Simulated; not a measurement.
# C2H5AlS: one molecule under many settings

Aim: run C2H5AlS under a spread of inputs, and see what each costs and gives.

Computed with an electronic-structure code, Gaussian basis. Level: the settings change from run to run.

## Step 1: The molecule

The geometry comes from an earlier relaxation with PBE0-D4 in a triple-zeta def2 set; it is a stationary point, not always the lowest conformer.

SMILES `C=[C]([AlH2])S`, 9 atoms, charge 0, spin multiplicity 1.

Atoms are counted from 1 here; the program's logs count them from 0.

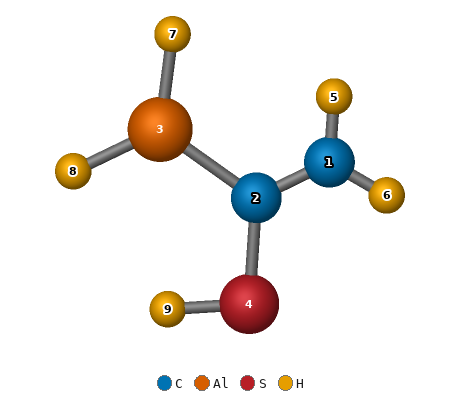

The structure; carbon blue, aluminium orange, sulfur red, hydrogen amber; atoms are numbered from 1 in the order of the file.

Coordinates:

```xyz
9
C2H5AlS
C    -0.0520    1.2924   -0.8454
C    -0.3065    0.3286    0.0507
Al    0.8560   -1.2262    0.0876
S    -1.6650    0.4901    1.1530
H     0.7865    1.1970   -1.5285
H    -0.6476    2.1984   -0.9423
H     2.0573   -1.2825   -0.9431
H     0.5590   -2.3744    1.1423
H    -1.4993   -0.6696    1.8085
```

## Step 2: wB97M-V/def2-TZVPD

This run has charge +1, multiplicity 2, the search for lower states set to full.

The input, in.yaml:

```yaml
crystal:
  periodic: [false, false, false]
  atoms:
    - {symbol: C, position_ang: [-0.051968, 1.292425, -0.845419]}
    - {symbol: C, position_ang: [-0.306524, 0.328564, 0.050707]}
    - {symbol: Al, position_ang: [0.856025, -1.226152, 0.087578]}
    - {symbol: S, position_ang: [-1.664976, 0.490081, 1.152987]}
    - {symbol: H, position_ang: [0.786454, 1.196973, -1.528514]}
    - {symbol: H, position_ang: [-0.647630, 2.198371, -0.942270]}
    - {symbol: H, position_ang: [2.057318, -1.282522, -0.943087]}
    - {symbol: H, position_ang: [0.558980, -2.374388, 1.142275]}
    - {symbol: H, position_ang: [-1.499280, -0.669552, 1.808543]}
basis:
  gaussian: {orbitals: def2-TZVPD}
total_charge: 1
magnetization: {spin_polarized: true, initial_magnetization: 1}
hamiltonian: {xc: {name: wB97M-V}}
scf: {lower_state_search: full}
output: {forces: true}
```

On the command line:

```sh
$ dft run in.yaml --threads 2 --pin off --events-out ev --progress --plain --max-ram 4352MiB
```

The program printed:

```text
Functional definition: wB97M-V
  name "wB97M-V"
  cite "Mardirossian & Head-Gordon, J. Chem. Phys. 144, 214110 (2016) doi:10.1063/1.4952647"
  cite "Becke, J. Chem. Phys. 107, 8554 (1997) doi:10.1063/1.475007"
  cite "Vydrov & Van Voorhis, J. Chem. Phys. 133, 244103 (2010) doi:10.1063/1.3521275"
  # Of w^i u^j: cxij and so on, Table III.
  parameter omega = 0.3/bohr
  parameter cx = 0.15
  parameter cx01 = 1.007
  parameter cx10 = 0.259
  parameter css00 = 0.443
  parameter css04 = -1.437
  parameter css10 = -4.535
  parameter css20 = -3.390
  parameter css43 = 4.278
  parameter cos00 = 1.000
  parameter cos10 = 1.358
  parameter cos20 = 2.924
  parameter cos21 = -8.812
  parameter cos60 = -1.390
  parameter cos61 = 9.142
  parameter b = 6.0
  parameter c = 0.01
  gx(w, u) = 1 - cx + cx01*u + cx10*w
  gss(w, u) = css00 + css04*u^4 + css10*w + css20*w^2 + css43*w^4*u^3
  gos(w, u) = cos00 + cos10*w + (cos20 + cos21*u)*w^2 + (cos60 + cos61*u)*w^6
  exchange = spin_sum(e_x_unif_sr(omega)*gx(b97_w, b97_u_x)) + cx*exact_x_sr(omega) + exact_x_lr(omega)
  correlation = spin_sum(e_c_pw_mod_same_spin*gss(b97_w, b97_u_same))
      + integral(e_c_pw_mod_opposite_spin*gos(b97_w_opposite, b97_u_opposite)) + vv10(b, c)
1172 factors; their error is unknown
411 factors; integrals over basis functions are off by at most 2.9e-5 eV
mean field evaluation 1: about -19563.6017 eV, gradient 4.6e1 eV
mean field evaluation 2: about -19552.6518 eV, gradient 6.2e1 eV
mean field evaluation 4: about -19576.9200 eV, gradient 5.1e0 eV
mean field evaluation 8: about -19577.1223 eV, gradient 2.8e-1 eV
mean field evaluation 16: about -19577.1391 eV, gradient 4.7e-3 eV
mean field evaluation 32: about -19561.4194 eV, gradient 2.1e1 eV
mean field evaluation 64: about -19500.8455 eV, gradient 5.9e1 eV
mean field evaluation 96: about -19577.0959 eV, gradient 8.0e-1 eV
mean field evaluation 128: about -19577.1391 eV, gradient 1.2e-2 eV
mean field evaluation 160: about -19577.1391 eV, gradient 4.2e-4 eV
mean field evaluation 192: about -19577.0080 eV, gradient 3.5e0 eV
mean field -19577.13906225 eV, -719.4465906761 hartree, gradient 8.4e-5 eV, S^2 0.769105; 10 other end points of the search recorded, 0 dependent functions left out
the calculation of the forces begins
reference -19577.13912253 eV, -719.4465928914 hartree; 23, 22 occupied and 185, 186 virtual orbitals, 1172 factors
Total energy: -19577.13912253 eV, -719.4465928914 hartree
Atom 0 at    -0.051968     1.292425    -0.845419 Å, force    -0.268219     1.726887    -0.960301 eV/Å
Atom 1 at    -0.306524     0.328564     0.050707 Å, force    -1.496267    -1.010540     2.038784 eV/Å
Atom 2 at     0.856025    -1.226152     0.087578 Å, force     1.120650    -1.580487     0.091116 eV/Å
Atom 3 at    -1.664976     0.490081     1.152987 Å, force     1.093192     0.390092    -1.246157 eV/Å
Atom 4 at     0.786454     1.196973    -1.528514 Å, force    -0.006673    -0.019680     0.021236 eV/Å
Atom 5 at    -0.647630     2.198371    -0.942270 Å, force     0.044349    -0.011251    -0.031167 eV/Å
Atom 6 at     2.057318    -1.282522    -0.943087 Å, force    -0.363008     0.280229     0.130179 eV/Å
Atom 7 at     0.558980    -2.374388     1.142275 Å, force    -0.197482     0.412600    -0.107126 eV/Å
Atom 8 at    -1.499280    -0.669552     1.808543 Å, force     0.073459    -0.187850     0.063437 eV/Å
Dipole moment:    -0.203871     0.302436    -0.026986 e Å
```

It took 2.1 min on 2 threads of Arm Neoverse V2, shared host; peak memory 1.3 GiB.

Largest force 2.723 eV/Å, ⟨S²⟩ 0.769.

## Step 3: r2SCAN50/def2-TZVPD

This run has charge +1, multiplicity 2, D3(BJ) with three-body dispersion.

in.yaml, as its differences from that of step 2:

```diff
@@ -16,4 +16,3 @@
 magnetization: {spin_polarized: true, initial_magnetization: 1}
-hamiltonian: {xc: {name: wB97M-V}}
-scf: {lower_state_search: full}
+hamiltonian: {xc: {name: r2SCAN50}, dispersion: d3bjatm}
 output: {forces: true}
```

Launched as before.

The program printed:

```text
Functional definition: r2SCAN50
  name "r2SCAN50"
  cite "Bursch, Neugebauer, Ehlert & Grimme, J. Chem. Phys. 156, 134105 (2022) doi:10.1063/5.0086040"
  cite "Furness, Kaplan, Ning, Perdew & Sun, J. Phys. Chem. Lett. 11, 8208 (2020) doi:10.1021/acs.jpclett.0c02405"
  cite "Furness, Kaplan, Ning, Perdew & Sun, J. Phys. Chem. Lett. 11, 9248 (2020) doi:10.1021/acs.jpclett.0c03077"
  parent r2scan
  parameter a = 0.5
  parameter k0 = 0.174
  parameter k1 = 0.065
  parameter a1 = 4.9479
  exchange = (1 - a)*r2scan_x(k0 = k0, k1 = k1, a1 = a1) + a*exact_x
  correlation = r2scan_c
1368 factors; their error is unknown
mean field evaluation 1: about -19561.3570 eV, gradient 4.6e1 eV
mean field evaluation 2: about -19538.1929 eV, gradient 7.1e1 eV
mean field evaluation 4: about -19575.3591 eV, gradient 5.9e0 eV
mean field evaluation 8: about -19575.6265 eV, gradient 3.6e-1 eV
mean field evaluation 16: about -19575.7197 eV, gradient 6.7e-3 eV
mean field -19575.71965358 eV, -719.3944283698 hartree, gradient 4.8e-5 eV, S^2 0.803696; 0 other end points of the search recorded, 0 dependent functions left out
the calculation of the forces begins
reference -19575.71966319 eV, -719.3944287230 hartree; 23, 22 occupied and 185, 186 virtual orbitals, 1368 factors
Total energy: -19575.79635361 eV, -719.3972470439 hartree
Atom 0 at    -0.051968     1.292425    -0.845419 Å, force    -0.328760     1.623577    -0.834876 eV/Å
Atom 1 at    -0.306524     0.328564     0.050707 Å, force    -1.662107    -0.766573     2.017758 eV/Å
Atom 2 at     0.856025    -1.226152     0.087578 Å, force     1.035152    -1.462027     0.085596 eV/Å
Atom 3 at    -1.664976     0.490081     1.152987 Å, force     1.524560     0.116771    -1.442635 eV/Å
Atom 4 at     0.786454     1.196973    -1.528514 Å, force    -0.197711    -0.021080     0.192727 eV/Å
Atom 5 at    -0.647630     2.198371    -0.942270 Å, force     0.186609    -0.229671    -0.006250 eV/Å
Atom 6 at     2.057318    -1.282522    -0.943087 Å, force    -0.386363     0.283552     0.148687 eV/Å
Atom 7 at     0.558980    -2.374388     1.142275 Å, force    -0.200531     0.434979    -0.119768 eV/Å
Atom 8 at    -1.499280    -0.669552     1.808543 Å, force     0.029151     0.020472    -0.041239 eV/Å
Dipole moment:    -0.224860     0.287737     0.001973 e Å
```

Wall time 18 s (2 threads of Arm Neoverse V2, shared host); peak memory 0.74 GiB.

Largest force 2.724 eV/Å, ⟨S²⟩ 0.804.

## Step 4: HSE06/cc-pVDZ

This run has D4 dispersion.

in.yaml, as its differences from that of step 3:

```diff
@@ -13,6 +13,4 @@
 basis:
-  gaussian: {orbitals: def2-TZVPD}
-total_charge: 1
-magnetization: {spin_polarized: true, initial_magnetization: 1}
-hamiltonian: {xc: {name: r2SCAN50}, dispersion: d3bjatm}
+  gaussian: {orbitals: cc-pVDZ}
+hamiltonian: {xc: {name: HSE06}, dispersion: d4}
 output: {forces: true}
```

Same command.

The program printed:

```text
Functional definition: HSE06
  name "HSE06"
  cite "Heyd, Scuseria & Ernzerhof, J. Chem. Phys. 118, 8207 (2003) doi:10.1063/1.1564060"
  cite "Krukau, Vydrov, Izmaylov & Scuseria, J. Chem. Phys. 125, 224106 (2006) doi:10.1063/1.2404663"
  cite "Heyd & Scuseria, J. Chem. Phys. 120, 7274 (2004) doi:10.1063/1.1668634"
  cite "Ernzerhof & Perdew, J. Chem. Phys. 109, 3313 (1998) doi:10.1063/1.476928"
  cite "Perdew, Burke & Ernzerhof, Phys. Rev. Lett. 77, 3865 (1996) doi:10.1103/PhysRevLett.77.3865"
  parent pbe
  parameter a = 0.25
  parameter omega = 0.11/bohr
  # The whole range is PBE's own exchange, as in plane waves. The composition of these papers is wPBEh.
  exchange = pbe_x - a*pbe_x_sr(omega) + a*exact_x_sr(omega)
  correlation = pbe_c
853 factors; integrals over basis functions are off by at most 9.9e-4 eV
87 factors; integrals over basis functions are off by at most 6.2e-7 eV
mean field evaluation 1: about -19570.0627 eV, gradient 4.8e1 eV
mean field evaluation 2: about -19552.1780 eV, gradient 8.5e1 eV
mean field evaluation 4: about -19576.3863 eV, gradient 3.8e0 eV
mean field evaluation 8: about -19576.5981 eV, gradient 4.6e-1 eV
mean field evaluation 16: about -19576.5986 eV, gradient 7.5e-5 eV
mean field -19576.59862583 eV, -719.4267300040 hartree, gradient 7.5e-5 eV, S^2 0.000000; 0 other end points of the search recorded, 0 dependent functions left out
the calculation of the forces begins
reference -19576.59866695 eV, -719.4267315152 hartree; 23, 23 occupied and 66, 66 virtual orbitals, 853 factors
Total energy: -19576.76142388 eV, -719.4327127222 hartree
Atom 0 at    -0.051968     1.292425    -0.845419 Å, force     0.037775     0.197722    -0.173256 eV/Å
Atom 1 at    -0.306524     0.328564     0.050707 Å, force     0.067381    -0.253348     0.116999 eV/Å
Atom 2 at     0.856025    -1.226152     0.087578 Å, force     0.101191    -0.113618    -0.012853 eV/Å
Atom 3 at    -1.664976     0.490081     1.152987 Å, force    -0.396537     0.355858     0.107384 eV/Å
Atom 4 at     0.786454     1.196973    -1.528514 Å, force     0.244101    -0.035557    -0.193029 eV/Å
Atom 5 at    -0.647630     2.198371    -0.942270 Å, force    -0.175704     0.257494    -0.020163 eV/Å
Atom 6 at     2.057318    -1.282522    -0.943087 Å, force     0.104646    -0.009998    -0.086194 eV/Å
Atom 7 at     0.558980    -2.374388     1.142275 Å, force    -0.025146    -0.099222     0.091766 eV/Å
Atom 8 at    -1.499280    -0.669552     1.808543 Å, force     0.042294    -0.299331     0.169346 eV/Å
Dipole moment:     0.120645    -0.100946    -0.037687 e Å
```

Run time: 2 s. Hardware: 2 threads of Arm Neoverse V2, shared host.

Largest force 0.544 eV/Å, dipole 0.78 D.

## Step 5: r2SCAN0/aug-cc-pVDZ

Set apart from the defaults: charge +1, multiplicity 2, density fitting with def2-universal-jkfit, a point charge of 0.50 e beside it.

in.yaml, as its differences from that of step 4:

```diff
@@ -13,4 +13,6 @@
 basis:
-  gaussian: {orbitals: cc-pVDZ}
-hamiltonian: {xc: {name: HSE06}, dispersion: d4}
+  gaussian: {orbitals: aug-cc-pVDZ, fitting: {mean_field: def2-universal-jkfit}, point_charges: [{charge: 0.50, position_ang: [6.346, -0.881, 0.744]}]}
+total_charge: 1
+magnetization: {spin_polarized: true, initial_magnetization: 1}
+hamiltonian: {xc: {name: r2SCAN0}}
 output: {forces: true}
```

Launched as before.

The program printed:

```text
Functional definition: r2SCAN0
  name "r2SCAN0"
  cite "Bursch, Neugebauer, Ehlert & Grimme, J. Chem. Phys. 156, 134105 (2022) doi:10.1063/5.0086040"
  cite "Furness, Kaplan, Ning, Perdew & Sun, J. Phys. Chem. Lett. 11, 8208 (2020) doi:10.1021/acs.jpclett.0c02405"
  cite "Furness, Kaplan, Ning, Perdew & Sun, J. Phys. Chem. Lett. 11, 9248 (2020) doi:10.1021/acs.jpclett.0c03077"
  parent r2scan
  parameter a = 0.25
  parameter k0 = 0.174
  parameter k1 = 0.065
  parameter a1 = 4.9479
  exchange = (1 - a)*r2scan_x(k0 = k0, k1 = k1, a1 = a1) + a*exact_x
  correlation = r2scan_c
496 factors; integrals over basis functions are off by at most 3.9e-1 eV
mean field evaluation 1: about -19551.8558 eV, gradient 5.9e1 eV
mean field evaluation 2: about -19415.1407 eV, gradient 1.2e2 eV
mean field evaluation 4: about -19570.0500 eV, gradient 2.2e1 eV
mean field evaluation 8: about -19574.0036 eV, gradient 8.6e-1 eV
mean field evaluation 16: about -19574.0128 eV, gradient 1.6e-3 eV
mean field -19574.01278915 eV, -719.3317022587 hartree, gradient 3.3e-5 eV, S^2 0.783718; 0 other end points of the search recorded, 0 dependent functions left out
the calculation of the forces begins
reference -19574.01281022 eV, -719.3317030333 hartree; 23, 22 occupied and 122, 123 virtual orbitals, 496 factors
Total energy: -19574.01281022 eV, -719.3317030333 hartree
Atom 0 at    -0.051968     1.292425    -0.845419 Å, force    -0.246870     1.963730    -1.146424 eV/Å
Atom 1 at    -0.306524     0.328564     0.050707 Å, force    -1.348650    -1.222878     2.072955 eV/Å
Atom 2 at     0.856025    -1.226152     0.087578 Å, force     0.855801    -1.595972     0.094701 eV/Å
Atom 3 at    -1.664976     0.490081     1.152987 Å, force     0.763305     0.642392    -1.144066 eV/Å
Atom 4 at     0.786454     1.196973    -1.528514 Å, force     0.097649    -0.031688    -0.081913 eV/Å
Atom 5 at    -0.647630     2.198371    -0.942270 Å, force    -0.038025     0.129617    -0.067046 eV/Å
Atom 6 at     2.057318    -1.282522    -0.943087 Å, force    -0.155310     0.280494     0.061536 eV/Å
Atom 7 at     0.558980    -2.374388     1.142275 Å, force    -0.153433     0.292258    -0.007797 eV/Å
Atom 8 at    -1.499280    -0.669552     1.808543 Å, force     0.085598    -0.435463     0.214527 eV/Å
Dipole moment:    -0.311255     0.294408    -0.007347 e Å
```

Run time: 9 s. Hardware: 2 threads of Arm Neoverse V2, shared host.

Largest force 2.759 eV/Å, ⟨S²⟩ 0.784.

## Step 6: RPBE/ANO-RCC-VTZP

Options: D4 dispersion, high accuracy.

in.yaml, as its differences from that of step 5:

```diff
@@ -13,6 +13,5 @@
 basis:
-  gaussian: {orbitals: aug-cc-pVDZ, fitting: {mean_field: def2-universal-jkfit}, point_charges: [{charge: 0.50, position_ang: [6.346, -0.881, 0.744]}]}
-total_charge: 1
-magnetization: {spin_polarized: true, initial_magnetization: 1}
-hamiltonian: {xc: {name: r2SCAN0}}
+  gaussian: {orbitals: ANO-RCC-VTZP}
+hamiltonian: {xc: {name: RPBE}, dispersion: d4}
+accuracy: high
 output: {forces: true}
```

The command is unchanged.

The program printed:

```text
Functional definition: RPBE
  name "RPBE"
  cite "Hammer, Hansen & Nørskov, Phys. Rev. B 59, 7413 (1999) doi:10.1103/PhysRevB.59.7413"
  cite "Perdew, Burke & Ernzerhof, Phys. Rev. Lett. 77, 3865 (1996) doi:10.1103/PhysRevLett.77.3865"
  parameter kappa = 0.804
  parameter beta = 0.06672455060314922
  exchange = rpbe_x(kappa = kappa, mu = beta*pi^2/3)
  correlation = pbe_c(beta = beta)
3772 factors; integrals over basis functions are off by at most 3.4e-9 eV
mean field evaluation 1: about -19616.0600 eV, gradient 7.3e1 eV
mean field evaluation 2: about -19496.5986 eV, gradient 1.8e2 eV
mean field evaluation 4: about -19627.7533 eV, gradient 2.8e1 eV
mean field evaluation 8: about -19629.7527 eV, gradient 4.6e-1 eV
mean field evaluation 16: about -19629.7559 eV, gradient 5.5e-5 eV
mean field -19629.75588038 eV, -721.3802230775 hartree, gradient 5.4e-8 eV, S^2 0.000000; 0 other end points of the search recorded, 0 dependent functions left out
the calculation of the forces begins
reference -19629.75588650 eV, -721.3802233023 hartree; 23, 23 occupied and 175, 175 virtual orbitals, 3772 factors
Total energy: -19630.47363287 eV, -721.4065999951 hartree
Relativity: scalar
Atom 0 at    -0.051968     1.292425    -0.845419 Å, force     0.092663     0.418747    -0.375487 eV/Å
Atom 1 at    -0.306524     0.328564     0.050707 Å, force     0.064551    -0.443645     0.251392 eV/Å
Atom 2 at     0.856025    -1.226152     0.087578 Å, force     0.057247    -0.101661     0.018251 eV/Å
Atom 3 at    -1.664976     0.490081     1.152987 Å, force    -0.393085     0.291437     0.149067 eV/Å
Atom 4 at     0.786454     1.196973    -1.528514 Å, force     0.173380    -0.007808    -0.149133 eV/Å
Atom 5 at    -0.647630     2.198371    -0.942270 Å, force    -0.115865     0.208302    -0.039602 eV/Å
Atom 6 at     2.057318    -1.282522    -0.943087 Å, force     0.108211    -0.003188    -0.094037 eV/Å
Atom 7 at     0.558980    -2.374388     1.142275 Å, force    -0.026077    -0.101734     0.094207 eV/Å
Atom 8 at    -1.499280    -0.669552     1.808543 Å, force     0.038975    -0.260451     0.145340 eV/Å
Dipole moment:     0.106105    -0.067941    -0.047560 e Å
```

Run time: 3 min. Hardware: 2 threads of Arm Neoverse V2, shared host; peak memory 1.2 GiB.

Largest force 0.570 eV/Å, dipole 0.65 D.

## Step 7: B2GP-PLYP/6-31G*

This run has coordinates scaled by 1.05, high accuracy, the search for lower states set to full.

The input, in.yaml:

```yaml
crystal:
  periodic: [false, false, false]
  atoms:
    - {symbol: C, position_ang: [-0.054566, 1.357046, -0.887690]}
    - {symbol: C, position_ang: [-0.321850, 0.344992, 0.053243]}
    - {symbol: Al, position_ang: [0.898827, -1.287460, 0.091957]}
    - {symbol: S, position_ang: [-1.748225, 0.514585, 1.210636]}
    - {symbol: H, position_ang: [0.825777, 1.256822, -1.604939]}
    - {symbol: H, position_ang: [-0.680012, 2.308289, -0.989384]}
    - {symbol: H, position_ang: [2.160184, -1.346648, -0.990241]}
    - {symbol: H, position_ang: [0.586928, -2.493107, 1.199389]}
    - {symbol: H, position_ang: [-1.574244, -0.703029, 1.898970]}
basis:
  gaussian: {orbitals: "6-31G*"}
hamiltonian: {xc: {name: B2GP-PLYP}}
accuracy: high
scf: {lower_state_search: full}
```

Launched as before.

The program printed:

```text
Functional definition: B2GP-PLYP
  name "B2GP-PLYP"
  cite "Karton, Tarnopolsky, Lamère, Schatz & Martin, J. Phys. Chem. A 112, 12868 (2008) doi:10.1021/jp801805p"
  cite "Becke, Phys. Rev. A 38, 3098 (1988) doi:10.1103/PhysRevA.38.3098"
  cite "Lee, Yang & Parr, Phys. Rev. B 37, 785 (1988) doi:10.1103/PhysRevB.37.785"
  parameter a = 0.65
  parameter c = 0.36
  exchange = (1 - a)*b88_x + a*exact_x
  correlation = (1 - c)*lyp_c + c*(mp2_os + mp2_ss)
1750 factors; integrals over basis functions are off by at most 3.3e-9 eV
mean field evaluation 1: about -19565.1817 eV, gradient 2.4e1 eV
mean field evaluation 2: about -19565.2223 eV, gradient 2.4e1 eV
mean field evaluation 4: about -19567.0005 eV, gradient 2.5e0 eV
mean field evaluation 8: about -19567.0262 eV, gradient 1.2e-1 eV
mean field evaluation 16: about -19567.0263 eV, gradient 3.0e-5 eV
mean field -19567.02625030 eV, -719.0749516917 hartree, gradient 4.5e-8 eV, S^2 0.000000; 0 other end points of the search recorded, 0 dependent functions left out
12 core orbitals not correlated: weight in the atoms' cores, before any rotation towards them, 1.000 or more for the frozen orbitals, at most 0.000 for the correlated occupied ones
reference -19567.02627079 eV, -719.0749524446 hartree; 11, 11 occupied and 55, 55 virtual orbitals, 1750 factors
second order -13.91003407 eV of doubles, -0.00000000 eV of singles
Total energy: -19572.03388305 eV, -719.2589788011 hartree
```

Run time: 4.5 s. Hardware: 2 threads of Arm Neoverse V2, shared host.

[end of part 1 of 2]
